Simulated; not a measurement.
# V_S (+2) in a 72-atom cell of CdS (P6_3mc)

Aim: the structure, spin and electronic states of V_S in CdS (P6_3mc) with charge +2. The model is a cell of 72 host atoms with 1 S taken out.

Main program and level: unnamed code; plane-wave PAW DFT, r2SCAN; relaxation and single points of a defect supercell at fixed charge in a uniform background.

### Step 1. Starting point

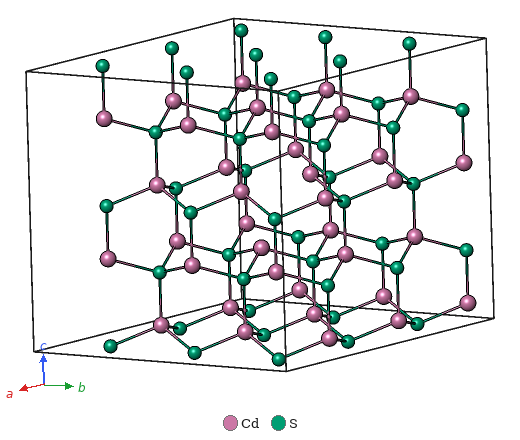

The cell as given, from a free direction (cadmium pink, sulfur teal). Some periodic images of atoms are drawn too.

The cell holds 71 atoms: 36 Cd and 35 S. Its edges and angles: a = 12.492 Å, b = 12.492 Å, c = 13.535 Å, α = 90.0°, β = 90.0°, γ = 120.0°. It derives from CdS (space group P6_3mc). Nearest the centre at fractional (0.556, 0.444, 0.438): Cd61 at 2.54 Å, Cd30 at 2.54 Å, Cd37 at 2.54 Å, Cd33 at 2.55 Å, S63 at 4.15 Å, S32 at 4.15 Å, S59 at 4.15 Å, S28 at 4.15 Å. The cell carries charge +2.

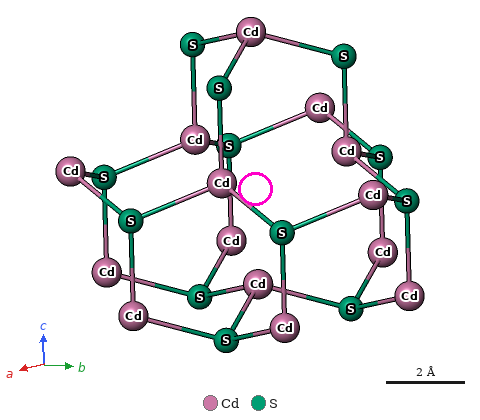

The atoms within 5 Å of the centre. A ring marks the centre wherever it is empty.

As a file:

```xyz
71
Lattice="12.4917 0.0000 0.0000 -6.2458 10.8181 0.0000 0.0000 0.0000 13.5350" Properties=species:S:1:pos:R:3 pbc="T T T"
Cd    2.0819    1.2020    3.3845
Cd    0.0000    2.4040    0.0007
S     2.0819    1.2020    5.9344
S     0.0000    2.4040    2.5506
Cd    2.0819    1.2020   10.1520
Cd    0.0000    2.4040    6.7682
S     2.0819    1.2020   12.7019
S     0.0000    2.4040    9.3181
Cd    0.0000    4.8080    3.3845
Cd   -2.0819    6.0101    0.0007
S     0.0000    4.8080    5.9344
S    -2.0819    6.0101    2.5506
Cd    0.0000    4.8080   10.1520
Cd   -2.0819    6.0101    6.7682
S     0.0000    4.8080   12.7019
S    -2.0819    6.0101    9.3181
Cd   -2.0819    8.4141    3.3845
Cd   -4.1639    9.6161    0.0007
S    -2.0819    8.4141    5.9344
S    -4.1639    9.6161    2.5506
Cd   -2.0819    8.4141   10.1520
Cd   -4.1639    9.6161    6.7682
S    -2.0819    8.4141   12.7019
S    -4.1639    9.6161    9.3181
Cd    6.2458    1.2020    3.3845
Cd    4.1639    2.4040    0.0007
S     6.2458    1.2020    5.9344
S     4.1639    2.4040    2.5506
Cd    6.2458    1.2020   10.1520
Cd    4.1639    2.4040    6.7682
S     6.2458    1.2020   12.7019
S     4.1639    2.4040    9.3181
Cd    4.1639    4.8080    3.3845
Cd    2.0819    6.0101    0.0007
S     2.0819    6.0101    2.5506
Cd    4.1639    4.8080   10.1520
Cd    2.0819    6.0101    6.7682
S     4.1639    4.8080   12.7019
S     2.0819    6.0101    9.3181
Cd    2.0819    8.4141    3.3845
Cd    0.0000    9.6161    0.0007
S     2.0819    8.4141    5.9344
S     0.0000    9.6161    2.5506
Cd    2.0819    8.4141   10.1520
Cd    0.0000    9.6161    6.7682
S     2.0819    8.4141   12.7019
S     0.0000    9.6161    9.3181
Cd   10.4097    1.2020    3.3845
Cd    8.3278    2.4040    0.0007
S    10.4097    1.2020    5.9344
S     8.3278    2.4040    2.5506
Cd   10.4097    1.2020   10.1520
Cd    8.3278    2.4040    6.7682
S    10.4097    1.2020   12.7019
S     8.3278    2.4040    9.3181
Cd    8.3278    4.8080    3.3845
Cd    6.2458    6.0101    0.0007
S     8.3278    4.8080    5.9344
S     6.2458    6.0101    2.5506
Cd    8.3278    4.8080   10.1520
Cd    6.2458    6.0101    6.7682
S     8.3278    4.8080   12.7019
S     6.2458    6.0101    9.3181
Cd    6.2458    8.4141    3.3845
Cd    4.1639    9.6161    0.0007
S     6.2458    8.4141    5.9344
S     4.1639    9.6161    2.5506
Cd    6.2458    8.4141   10.1520
Cd    4.1639    9.6161    6.7682
S     6.2458    8.4141   12.7019
S     4.1639    9.6161    9.3181
```

The host's dielectric constants go in as inputs: (6.29, 6.29, 6.38) for the electrons alone, (9.82, 9.82, 10.49) with the ions, computed on the host (DFPT, PBEsol, on the r2SCAN cell), and a cell off the functional's own equilibrium shifts the ionic part.

The cell's shortest repeat is 12.5 Å.

### Step 2. Geometry, r2SCAN

Each atom starts 0.05 Å or so off its site in a random direction: a symmetric start keeps its symmetry, and would miss off-centre moves and Jahn–Teller distortions. Forces are taken at one point at (¼, ¼, ¼). The cell holds 2 electrons fewer than the neutral one, with a uniform background that keeps it neutral on the whole.

qp2.relax/input.yaml

```yaml
crystal:
  lattice:
    - [4.16389211, -3.0e-08, 0.0]
    - [-2.08194603, 3.60603636, 0.0]
    - [0.0, 0.0, 6.76750658]
  atoms:
    - { symbol: Cd, position: [0.66666667, 0.33333333, 0.50010523] }
    - { symbol: Cd, position: [0.33333333, 0.66666667, 0.00010523] }
    - { symbol: S, position: [0.66666667, 0.33333333, 0.87689477] }
    - { symbol: S, position: [0.33333333, 0.66666667, 0.37689477] }
  supercell: [3, 3, 2]
  defects: [{ vacancy: 34 }]
total_charge: 2
basis:
  ecutwfc: 500
  xc_grid: 2
hamiltonian:
  xc: r2scan
  pseudopotentials: { kind: paw, paw: { folder: soft_1 } }
kpoints:
  mp_grid: { grid: [1, 1, 1], shift: [0.25, 0.25, 0.25] }
scf:
  occupations: { method: fixed }
  max_iter: 60
output:
  forces: true
  charged_corrections: { epsilon: [6.29, 6.29, 6.38], static_epsilon: [9.82, 9.82, 10.49] }
relax:
  f_tol: 0.02
  max_steps: 80
  random_displacement: { amplitude: 0.05, seed: 8467 }
checkpoint:
  write: "../qp2.relax.run"
  compress: false
  write_wavefunctions: true
  write_every: 100000
```

Launch:

```bash
> dft run input.yaml --threads 6 --pin off --max-ram 37683MiB --backend cuda --events-out ev --progress --plain --runs-dir out
```

Numbers of over 12 decimals in the logs are rounded to 6 here.

The log of the run:

```text
[... repeated set-up lines and file paths are left out, and long positions are rounded to six places ...]
Engine: dft, x86_64-unknown-linux-gnu
Pseudopotentials: kind: paw
Pseudopotential: Cd, paw, valence charge 20, recommended cutoff 500 eV (meta_gga), soft_1/Cd.paw
Pseudopotential: S, paw, valence charge 6, recommended cutoff 500 eV (meta_gga), soft_1/S.paw
Functional definition: r2SCAN
  parameter k0 = 0.174
  parameter k1 = 0.065
  parameter a1 = 4.9479
  exchange = r2scan_x(k0 = k0, k1 = k1, a1 = a1)
  correlation = r2scan_c
device memory: the entry about to start is reckoned to put 8.6 GiB on a device that reports 78.6 GiB free
GPU FFT provider: cuFFT
GPU libraries: cuBLAS 13.8.2, cuFFT 12.4.0, cuSOLVER 12.3.4
Crystal: 71 atoms, lattice volume = 1829.072 Å³
Basis set: ecut = 500 eV, 46549 PW (Γ), exchange–correlation on 192×192×200 points (8 copies of the dense FFT grid, shifted against one another)
Bands: 557, of which v1, the nominal top of the filled ones, is band 464 counted from 1 (463 counted from 0)
Symmetry: 1 space group operations
k-points: 1
Non-local potential: Cd, projectors of the file, l = 0: 3, l = 1: 2, l = 2: 2, l = 3: 1
Non-local potential: S, projectors of the file, l = 0: 2, l = 1: 2, l = 2: 1
PAW form: soft (Blöchl's): semilocal exchange-correlation on the pseudo side does not see the compensation charge
PAW frozen core: Cd, regenerated for the run's functional (the file was generated under x = pbe(κ = 0.804, μ = 0.219515), c = pbe(β = 0.066725))
PAW frozen core: S, regenerated for the run's functional (the file was generated under x = pbe(κ = 0.804, μ = 0.219515), c = pbe(β = 0.066725))
PAW one-centre angular grid: Cd, 590 points (default); XC on 160 Gauss nodes
PAW one-centre angular grid: S, 302 points (default); XC on 160 Gauss nodes
Initial density: superposition of atomic densities (chi_scale 0.1, normalization cell, long waves kept (reshape's long-wave potential 0.17 eV rms))
Initial wavefunctions: pseudopotential atomic-orbital guess
GPU buffer pool allocated for 921600 grid points (all kernels)
GPU transforms: local potential and band sums: pruned to the plane-wave sphere, on 96×96×100
Functional: x = r2scan, c = r2scan; τ floored in thin density (d = 2e-4 eV/Å³)
iter 1 solved again at ethr=2.21e-3 eV; its pass at ethr=3.10e-3 eV (dr2=2.05e1 eV) is discarded
SCF iter   1: F=—  HF=-329431.039682 eV  |F-HF|=—  |Δ(HF+E_count)|=         —  Δρ=3.65e-2  dr2=2.05e1  dr2_τ=4.32e-1  ethr=2.21e-3  ⟨swp⟩=1.0  Hψ=2215  notcnv=0  defer=88
preconditioner: auto → Resta (q_TF=auto, 2.437 Å⁻¹)  ε∞=4.2  [insulator: Δε(μ)=1.486 eV  Ē_g=12.328 eV  n_scr=442 (ndim 8)  ℏωp=22.0 eV  f_vac=0.085  ε∞_Penn≈4.2]
SCF iter   2: F=—  HF=-329428.070208 eV  |F-HF|=—  |Δ(HF+E_count)|=    2.97e0  Δρ=1.59e-2  dr2=4.05e0  dr2_τ=4.28e-1  ethr=2.21e-3  ⟨swp⟩=3.0  Hψ=759  notcnv=0  defer=91
SCF iter   3: F=—  HF=-329428.812493 eV  |F-HF|=—  |Δ(HF+E_count)|=   7.42e-1  Δρ=5.87e-3  dr2=6.40e-1  dr2_τ=1.01e-2  ethr=4.37e-4  ⟨swp⟩=4.0  Hψ=943  notcnv=0  defer=91
SCF iter   4: F=—  HF=-329428.911677 eV  |F-HF|=—  |Δ(HF+E_count)|=   9.92e-2  Δρ=1.08e-3  dr2=2.10e-2  dr2_τ=8.18e-4  ethr=6.90e-5  ⟨swp⟩=3.0  Hψ=757  notcnv=0  defer=91
SCF iter   5: F=—  HF=-329428.911178 eV  |F-HF|=—  |Δ(HF+E_count)|=   4.99e-4  Δρ=2.40e-4  dr2=1.70e-3  dr2_τ=7.00e-5  ethr=2.26e-6  ⟨swp⟩=2.0  Hψ=790  notcnv=0  defer=91
SCF iter   6: F=—  HF=-329428.937615 eV  |F-HF|=—  |Δ(HF+E_count)|=   2.64e-2  Δρ=7.45e-5  dr2=1.26e-4  dr2_τ=6.92e-6  ethr=1.83e-7  ⟨swp⟩=2.0  Hψ=987  notcnv=0  defer=91
SCF iter   7: F=—  HF=-329428.937651 eV  |F-HF|=—  |Δ(HF+E_count)|=   3.62e-5  Δρ=3.28e-5  dr2=1.75e-5  dr2_τ=7.78e-7  ethr=1.36e-8  ⟨swp⟩=2.0  Hψ=932  notcnv=0  defer=91
SCF iter   8: F=-329428.937652 eV  HF=-329428.937653 eV  |F-HF|=5.73e-7  |Δ(HF+E_count)|=   1.37e-6  Δρ=1.00e-5  dr2=1.95e-6  dr2_τ=9.20e-8  ethr=1.08e-9  ⟨swp⟩=4.0  Hψ=1702  notcnv=0
SCF 1 converged in 8 iterations: F = -329428.937652 eV  dr2 = 1.95e-6
  greatest PAW one-centre occupation: 1.002 electrons in one spin orbital (limit 2), on the Cd atom at site 36 (counted from 0), in its partial waves of l = 0
relax step   1: F+E_penalty+E_count = -329428.93765203 eV  Δ(F+E_penalty+E_count) = +0.000e0 eV  max|allowed force component| = 1.209e0 eV/Å  Δτ_max = 0.0000 Å  (8 SCF iters, dr2 threshold 1.00e-5 eV, accepted)
[... the SCF cycles and remarks between the steps are left out from here to the last step ...]
relax step   2: F+E_penalty+E_count = -329430.40615906 eV  Δ(F+E_penalty+E_count) = -1.469e0 eV  max|allowed force component| = 7.264e-1 eV/Å  Δτ_max = 0.1947 Å  (6 SCF iters, dr2 threshold 9.13e-5 eV, accepted)
relax step   3: F+E_penalty+E_count = -329430.95090144 eV  Δ(F+E_penalty+E_count) = -5.447e-1 eV  max|allowed force component| = 4.069e-1 eV/Å  Δτ_max = 0.1996 Å  (7 SCF iters, dr2 threshold 3.30e-5 eV, accepted)
relax step   4: F+E_penalty+E_count = -329431.15863723 eV  Δ(F+E_penalty+E_count) = -2.077e-1 eV  max|allowed force component| = 1.452e-1 eV/Å  Δτ_max = 0.1950 Å  (7 SCF iters, dr2 threshold 5.20e-5 eV, accepted)
relax step   5: F+E_penalty+E_count = -329431.19451580 eV  Δ(F+E_penalty+E_count) = -3.588e-2 eV  max|allowed force component| = 5.218e-2 eV/Å  Δτ_max = 0.1091 Å  (8 SCF iters, dr2 threshold 2.68e-6 eV, accepted)
relax step   6: F+E_penalty+E_count = -329431.19712532 eV  Δ(F+E_penalty+E_count) = -2.610e-3 eV  max|allowed force component| = 2.177e-2 eV/Å  Δτ_max = 0.0470 Å  (8 SCF iters, accepted)
SCF iter   1: F=—  HF=-329431.167615 eV  |F-HF|=—  |Δ(HF+E_count)|=         —  Δρ=1.54e-4  dr2=3.17e-4  dr2_τ=9.08e-3  ethr=5.71e-7  ⟨swp⟩=4.0  Hψ=1302  notcnv=0  defer=91
SCF iter   2: F=—  HF=-329431.171572 eV  |F-HF|=—  |Δ(HF+E_count)|=   3.96e-3  Δρ=6.82e-5  dr2=3.90e-5  dr2_τ=7.43e-6  ethr=3.41e-8  ⟨swp⟩=2.0  Hψ=1083  notcnv=0  defer=91
SCF iter   3: F=—  HF=-329431.197225 eV  |F-HF|=—  |Δ(HF+E_count)|=   2.57e-2  Δρ=3.89e-5  dr2=1.50e-5  dr2_τ=1.68e-6  ethr=4.21e-9  ⟨swp⟩=2.0  Hψ=667  notcnv=0  defer=89
SCF iter   4: F=—  HF=-329431.197232 eV  |F-HF|=—  |Δ(HF+E_count)|=   7.75e-6  Δρ=6.18e-6  dr2=1.13e-6  dr2_τ=2.84e-8  ethr=1.61e-9  ⟨swp⟩=2.0  Hψ=932  notcnv=0  defer=89
SCF iter   5: F=—  HF=-329431.197233 eV  |F-HF|=—  |Δ(HF+E_count)|=   2.27e-7  Δρ=2.45e-6  dr2=1.23e-7  dr2_τ=2.04e-9  ethr=1.22e-10  ⟨swp⟩=2.0  Hψ=785  notcnv=0  defer=89
SCF iter   6: F=-329431.197233 eV  HF=-329431.197233 eV  |F-HF|=4.02e-9  |Δ(HF+E_count)|=   1.54e-8  Δρ=6.96e-7  dr2=1.14e-8  dr2_τ=6.82e-10  ethr=1.08e-11  ⟨swp⟩=4.0  Hψ=1771  notcnv=0
SCF 7 converged in 6 iterations: F = -329431.197233 eV  dr2 = 1.14e-8
relax step   7: F+E_penalty+E_count = -329431.19723259 eV  Δ(F+E_penalty+E_count) = -1.073e-4 eV  max|allowed force component| = 1.583e-3 eV/Å  Δτ_max = 0.0038 Å  (6 SCF iters, accepted)
NSCF: frozen V_eff on 1 k-points
the band table was solved once a step of the walk had ended and its energy, with any forces and stress, was formed, with the checks that follow a solve (2760 applications of the Hamiltonian). They found nothing against the state; [...]
iter 1 solved again at ethr=1.24e-12 eV; its pass at ethr=3.10e-3 eV (dr2=1.15e-8 eV) is discarded
SCF iter   1: F=—  HF=-329431.197232 eV  |F-HF|=—  |Δ(HF+E_count)|=         —  Δρ=6.94e-7  dr2=1.14e-8  dr2_τ=6.79e-10  ethr=1.24e-12  ⟨swp⟩=2.0  Hψ=2011  notcnv=0
SCF iter   2: F=-329431.197232 eV  HF=-329431.197232 eV  |F-HF|=1.63e-9  |Δ(HF+E_count)|=  8.15e-10  Δρ=2.43e-7  dr2=2.88e-9  dr2_τ=6.71e-11  ethr=1.23e-12  ⟨swp⟩=3.0  Hψ=1214  notcnv=0
SCF 8 converged in 2 iterations: F = -329431.197232 eV  dr2 = 2.88e-9
NSCF: frozen V_eff on 1 k-points
the band table was solved once a step of the walk had ended and its energy, with any forces and stress, was formed, with the checks that follow a solve (1978 applications of the Hamiltonian). They found nothing against the state; [...]
SCF converged after 2 iterations
Free energy (F): -329431.197232 eV
Harris-Foulkes:  -329431.197232 eV  (|F-HF|=1.63e-9)
Internal energy: -329431.197232 eV  (E = F + TS)
E sigma→0 (E₀):  -329431.197232 eV
Fermi energy:    6.014895 eV
--- Per-component energies (eV) ---
  E_band       = -19585.876026
  E_kinetic    = 19520.544861
  E_local      = -149982.013162  (includes V_loc(G=0)·N_el)
  E_nonlocal   = 5571.973583
  E_hartree    = 68358.722494
  E_xc         = -8265.866669
  E_vxc        = -10884.600536  (∫ρ·V_xc dr)
  E_paw        = -169981.555457  (= ΣΔE_a)
  E_vpaw       = -21210.773829  (= ΣTr[D̂ρ^β])
  E_aug_tail   = 0.000395  (compensation charges beyond the density's cutoff)
  E_vtau       = 681.551716  (kinetic-family band-sum trace: ∫τ·v_τ [+ j·A + Jᵃ·Aᵃ] dr)
  E_ewald      = -94628.829911
  E_core_change = -24.173366  (= ΣΔE_core)
  E_smearing   = -0.000000  (= −TS)
  E_closure    = 0.000000  (closes the sum)
  E_deformation_potential = 24.705203  (in the stress; not in F)
  Σ components = -329431.197232   (vs F -329431.197232, Δ=0.00e0)
--- Forces (eV/Å), atoms counted from 1 ---
  atom   1  Cd     0.00036857    -0.00024730    -0.00085564
  atom   2  Cd     0.00022742    -0.00024987     0.00058649
  [... 25 atoms left out ...]
  atom  28  S      0.00036170    -0.00074930    -0.00037194
  [... 1 atom left out ...]
  atom  30  Cd     0.00021286    -0.00042639    -0.00060567
  [... 1 atom left out ...]
  atom  32  S      0.00064901    -0.00159964     0.00085762
  atom  33  Cd     0.00030524    -0.00039135     0.00039913
  [... 1 atom left out ...]
  atom  35  S      0.00011644     0.00035254    -0.00055665
  [... 1 atom left out ...]
  atom  37  Cd    -0.00024312     0.00006828    -0.00017396
  [... 1 atom left out ...]
  atom  39  S     -0.00033548     0.00001407     0.00021321
  [... 19 atoms left out ...]
  atom  59  S      0.00104101     0.00028518    -0.00041195
  [... 1 atom left out ...]
  atom  61  Cd     0.00044060     0.00005830    -0.00082534
  [... 1 atom left out ...]
  atom  63  S      0.00159353     0.00056370     0.00075667
  [... 8 atoms left out ...]
  max |Σ_I F_I| component: 2.27e-2 eV/Å
--- Charged-cell corrections in eV (Makov–Payne, q = +2.000 e, ε = [9.820, 9.820, 10.490]) ---
  F (periodic)     = -329431.197232  (uncorrected; the corrections below are reported, never added to it)
  E_corr1          = +0.667777  (monopole, q²α_M/2ε̄L, of the cell on which ε is isotropic)
  F Makov-Payne    = -329430.529456  (F + E_corr1; no measured alignment; for a localised charge, not one spread in a band: unchecked)
  no potential alignment in this run, which stands beside a crystal: run the host's input off dft write-host-input, and read the two finished runs by dft place-levels (neither reads a slab, a wire or a sheet, whose cell leaves a vacuum)
--- Band table (eV) ---
  k-point 0: bands = ["-98.3555", "-98.3551", "-98.3489", "-98.2235", [... 549 left out ...] "13.7025", "13.7191", "13.7363", "13.7633"]
--- Relaxed structure (7 steps of the walk, 7 accepted, 0 SCFs on fresh bases) ---
  F+E_penalty+E_count = -329431.19723259 eV   max|allowed force component| = 1.583e-3 eV/Å
  atoms:
    - { symbol: Cd, position: [0.219337, 0.108787, 0.246333] }
    - { symbol: Cd, position: [0.108762, 0.221247, 0.000155] }
    [... 25 atoms left out ...]
    - { symbol: S, position: [0.441622, 0.216359, 0.187022] }
    [... 1 atom left out ...]
    - { symbol: Cd, position: [0.416658, 0.168079, 0.516910] }
    [... 1 atom left out ...]
    - { symbol: S, position: [0.443736, 0.220335, 0.694095] }
    - { symbol: Cd, position: [0.555782, 0.443152, 0.197042] }
    [... 1 atom left out ...]
    - { symbol: S, position: [0.442214, 0.556770, 0.187345] }
    [... 1 atom left out ...]
    - { symbol: Cd, position: [0.416874, 0.582117, 0.516743] }
    [... 1 atom left out ...]
    - { symbol: S, position: [0.443856, 0.555164, 0.693755] }
    [... 19 atoms left out ...]
    - { symbol: S, position: [0.782581, 0.557305, 0.187104] }
    [... 1 atom left out ...]
    - { symbol: Cd, position: [0.830965, 0.582369, 0.516968] }
    [... 1 atom left out ...]
    - { symbol: S, position: [0.778817, 0.555378, 0.694171] }
    [... 8 atoms left out ...]
```

Run time: 19 s. Hardware: 1 × NVIDIA H100 80GB HBM3 with 6 threads of AMD EPYC 7R13 (Zen 3), shared host; peak memory 3 GiB.

The steps of the relaxation:

```csv
step,energy less that of the first step (eV),largest force component (eV/Å)
1,0.0000,1.2085
2,-1.4685,0.7264
3,-2.0132,0.4069
4,-2.2210,0.1452
5,-2.2569,0.0522
6,-2.2595,0.0218
7,-2.2596,0.0016
```

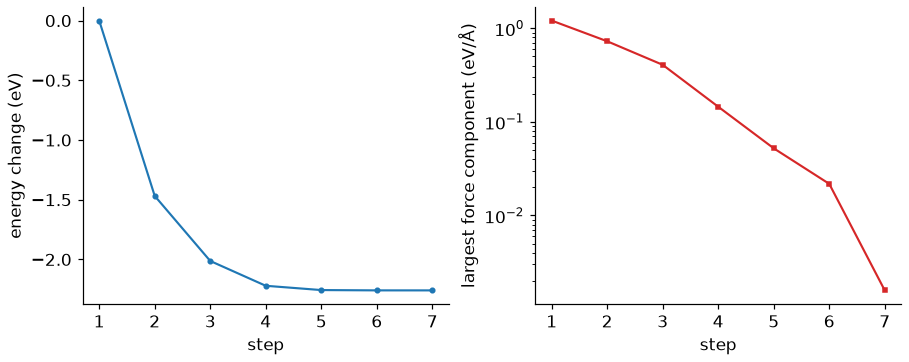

Energy and largest force along the relaxation.

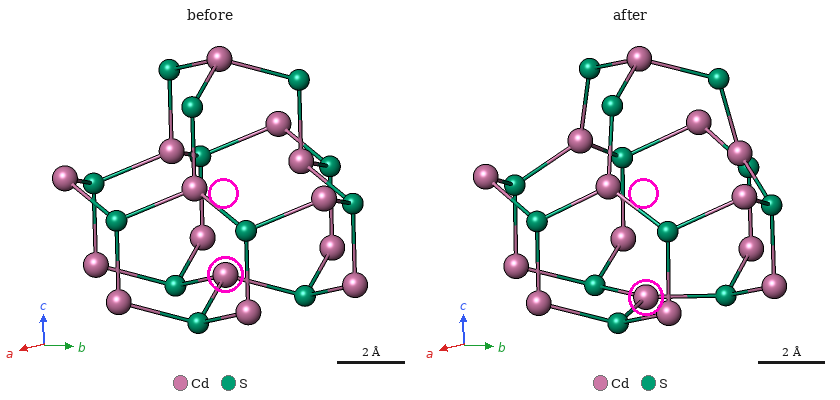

Before and after: the atoms that start within 5 Å of the centre. Cd33, which moves most, is ringed if it is among them. A ring with no atom in it marks the empty centre.

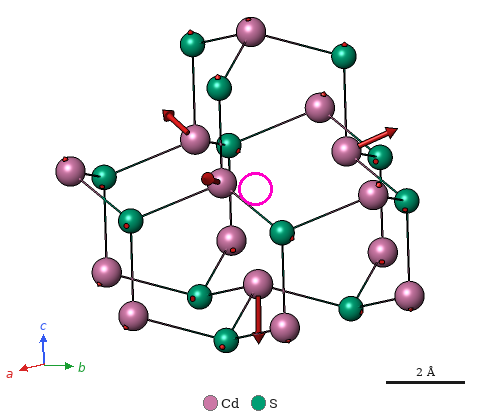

Displacements in the relaxation from the typed sites near the centre, exaggerated, the mean shift taken out; the longest in the cell stands for 0.72 Å. A ring marks the centre wherever it is empty.

The atoms that moved most (Å, from the sites as typed, ahead of the random displacement, the mean shift of all atoms taken out):

```csv
atom,dx,dy,dz,length
Cd33,0.011,-0.007,-0.720,0.720
Cd37,-0.511,0.295,0.224,0.630
Cd61,0.497,0.297,0.227,0.622
Cd30,-0.009,-0.578,0.226,0.621
Cd34,-0.057,0.033,-0.057,0.087
Cd26,-0.010,-0.053,-0.062,0.082
Cd57,0.041,0.036,-0.060,0.081
Cd69,-0.008,0.043,0.065,0.078
```

The largest force component ends at 0.0016 eV/Å, within the tolerance of 0.02 eV/Å. The energy fell by 2.26 eV, counted from the randomly displaced start.

Neighbours of the ideal centre at the end:

```csv
atom,distance (Å)
Cd61,3.163
Cd37,3.172
Cd30,3.173
Cd33,3.267
S58,4.159
S66,4.162
S42,4.165
S27,4.166
S11,4.172
S3,4.175
S35,4.185
S59,4.196
S28,4.203
S39,4.211
S63,4.221
S32,4.225
```

[end of part 1 of 2]

[Logs are printed without paths, hosts, clocks, repeated set-up lines and the standing remarks that a program may print on its own settings, such as how far it seeks lower states.]

[Hosts, paths, dates, database ids (printed as entryN), source tags and the programs' standing remarks are cut or masked in the printed files.]

[A defect's name tells the site on which it was built; relaxed atoms can leave that site.]

[For some hosts the program warned that the k-mesh of the response run may be too coarse for force constants and the static dielectric constant; such warnings are not shown here.]
